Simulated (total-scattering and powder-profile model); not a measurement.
# Distances between atoms in HgS: the function G(r)

HgS in the cubic space group Fm3̄m; a = 5.582 Å (computed by DFT). The reduced pair distribution function G(r) below was computed from this structure for X-rays, with data up to Q = 27 Å⁻¹.

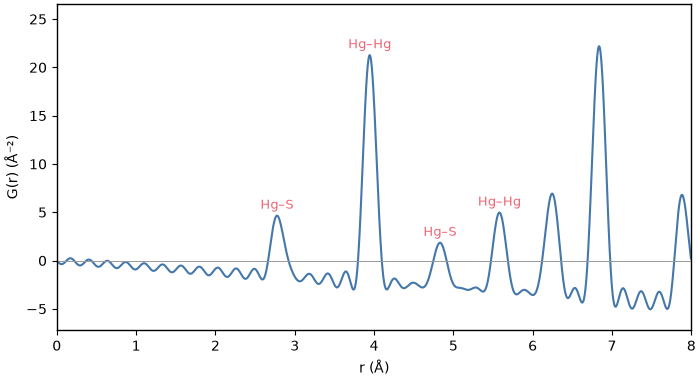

Hg–S pairs make the first peak, at 2.78 Å. In the structure Hg has six S neighbours at 2.79 Å. Next come Hg–Hg pairs at 3.95 Å and S–S pairs at 3.95 Å. Below the first distance there are no pairs, so G(r) falls along −4πρ₀r, here with ρ₀ = 0.046 atoms/Å³; the ripples on that line and between the peaks come from the cut at Q = 27 Å⁻¹. With X-rays a pair counts by the product of its electrons: Hg–Hg weighs 25 times as much as S–S.

| pair | distance (Å) | neighbours per first atom |
| --- | --- | --- |
| Hg–S | 2.79 | 6 |
| Hg–Hg | 3.95 | 12 |
| S–S | 3.95 | 12 |
| Hg–S | 4.83 | 8 |
| Hg–Hg | 5.58 | 6 |
| S–S | 5.58 | 6 |
